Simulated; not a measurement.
**Run report: Md⁶⁺, atomic calculation**

System: Md⁶⁺ (Z = 101, 95 electrons) in the configuration [Rn] 5f8 6d1 (5f5/2: 6, 5f7/2: 2, 6d3/2: 1).
Method: Dirac Kohn-Sham, BLYP, spin-unpolarised, spherical densities, finite nucleus (the in-house radial solver).

**The input**
```
Z 101
configuration [Rn] 5f6 5f2 6d1 6d0
relativity Dirac
functional b88,lyp
spin unpolarised
j_filling energy
nucleus finite rms 5.8921 fm
c 137.035999084
```

Energies in input and log are in hartree, lengths in bohr (the nuclear radius in fm).

Hardware: 1 CPU thread, shared host.

**Output**
```
1s1/2   1   2.0000       -5360.64748522
2s1/2   1   2.0000       -1041.47102996
2p1/2   1   2.0000       -1009.41141211
2p3/2   1   4.0000        -783.06592705
3s1/2   1   2.0000        -273.09733536
3p1/2   1   2.0000        -258.02842698
3p3/2   1   4.0000        -204.61921571
3d3/2   1   4.0000        -180.88432826
3d5/2   1   6.0000        -170.70465916
4s1/2   1   2.0000         -75.75525097
4p1/2   1   2.0000         -68.68841161
4p3/2   1   4.0000         -54.11702959
4d3/2   1   4.0000         -42.96318507
4d5/2   1   6.0000         -40.39124586
4f5/2   1   6.0000         -25.69859912
4f7/2   1   8.0000         -24.97932838
5s1/2   1   2.0000         -20.17090753
5p1/2   1   2.0000         -17.21660377
5p3/2   1   4.0000         -13.37087242
5d3/2   1   4.0000          -9.02056241
5d5/2   1   6.0000          -8.44212393
5f5/2   1   6.0000          -3.53780179
5f7/2   1   2.0000          -3.43741699
6s1/2   1   2.0000          -5.36176800
6p1/2   1   2.0000          -4.38349361
6p3/2   1   4.0000          -3.61214375
6d3/2   1   1.0000          -2.40051105
6d5/2   1   0.0000          -2.31599578
Etot -35803.3344693333
Ekin 46421.97612048591
Encl -94496.78579276493
Eh 12840.980690394252
Exc -569.5054874485311
err 1.0785134959887015e-08
it 15
```

**Slater integrals of the outer shells (hartree)**

| integral | value |
| --- | --- |
| F0(6d3/2,6d3/2) | 0.5067 |
| F2(6d3/2,6d3/2) | 0.2777 |
| F4(6d3/2,6d3/2) | 0.1899 |
| F0(6d3/2,5f7/2) | 0.6102 |
| F2(6d3/2,5f7/2) | 0.2165 |
| F4(6d3/2,5f7/2) | 0.1171 |
| G1(6d3/2,5f7/2) | 0.0979 |
| G3(6d3/2,5f7/2) | 0.0829 |
| G5(6d3/2,5f7/2) | 0.0656 |
| F0(6d3/2,5f5/2) | 0.6122 |
| F2(6d3/2,5f5/2) | 0.2129 |
| F4(6d3/2,5f5/2) | 0.1140 |
| G1(6d3/2,5f5/2) | 0.0917 |
| G3(6d3/2,5f5/2) | 0.0789 |

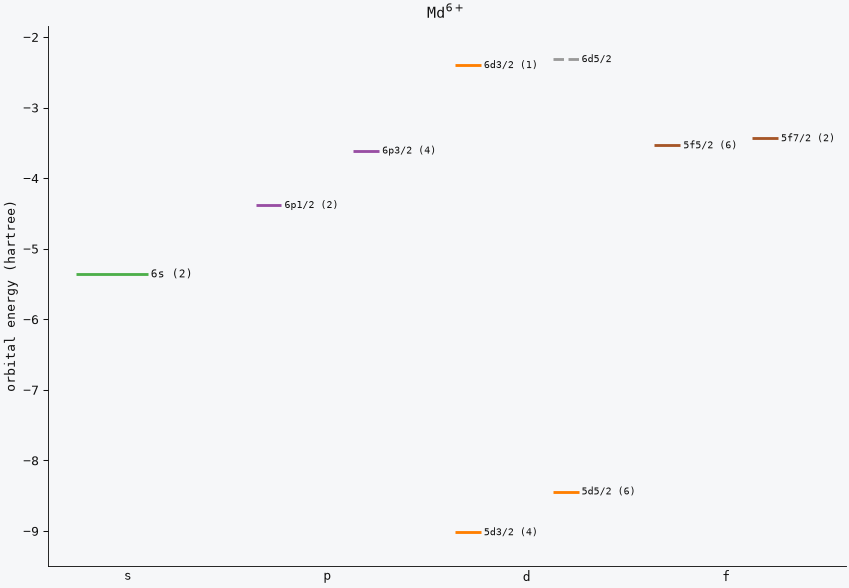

**Figure 1.** The outer levels are drawn by angular momentum (occupations in brackets, the lower j at the left of each column, empty levels dashed). The highest occupied level is 6d3/2 at −2.40 hartree. The highest 3 occupied levels, from the top down, are 6d3/2 (−2.40 hartree), 5f7/2 (−3.44 hartree), 5f5/2 (−3.54 hartree). The lowest empty level drawn is 6d5/2 at −2.32 hartree. Spin-orbit splittings: 6d 0.0845 hartree, 5f 0.100 hartree, 6p 0.771 hartree, 5d 0.578 hartree.

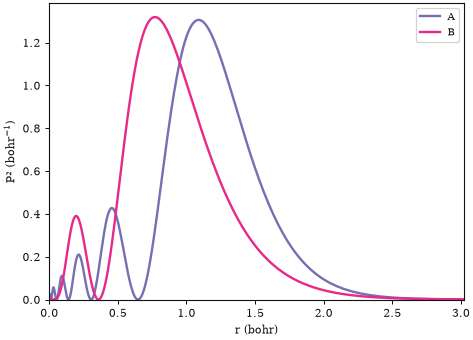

**Figure 2.** The radial probability densities P² (large components) of 5f5/2 and 6s. A is 6s; B is 5f5/2. 5f5/2: outer maximum at 0.771 bohr, ⟨r⟩ = 0.921 bohr, 1 node, eigenvalue −96.3 eV; 6s: outer maximum at 1.09 bohr, ⟨r⟩ = 1.16 bohr, 5 nodes, eigenvalue −145.9 eV. The innermost lobes are too small to be seen at this scale.

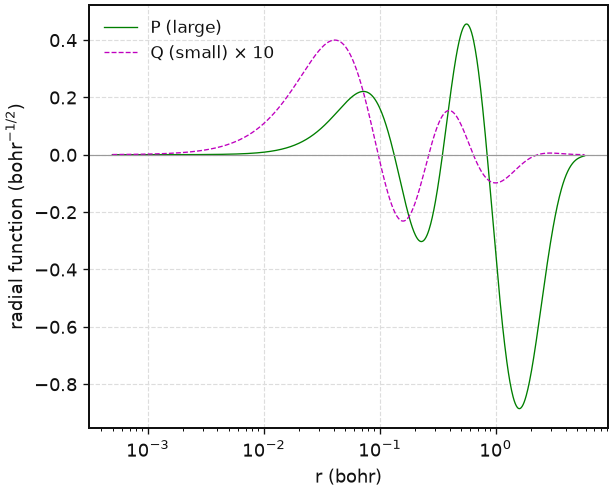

**Figure 3.** The large and small radial components of one occupied spinor. It is 6d3/2. The spinor has κ = 2: the large component has l = 2 and 3 radial nodes (r = 0.133, 0.347 and 0.842 bohr), the small one has l = 1. The small component carries 0.021 % of the norm; ⟨r⟩ = 1.77 bohr and the eigenvalue is −65.3 eV. The nodes of P give n − l − 1 and its extent picks the shell; Q has as many nodes as P for κ < 0 and one more for κ > 0.

**Summary**

```tsv
quantity	value
outcome	converged
total energy	−35803.3345 hartree
kinetic energy	46421.9761 hartree
electron–nucleus energy	−94496.7858 hartree
Hartree energy	12840.9807 hartree
exchange–correlation energy	−569.505487 hartree
radius at density 0.001 e/bohr³	3.08 bohr
SCF iterations	15
```

Run time: the run behind this took 0.22 s of wall time on one thread (processor not recorded).
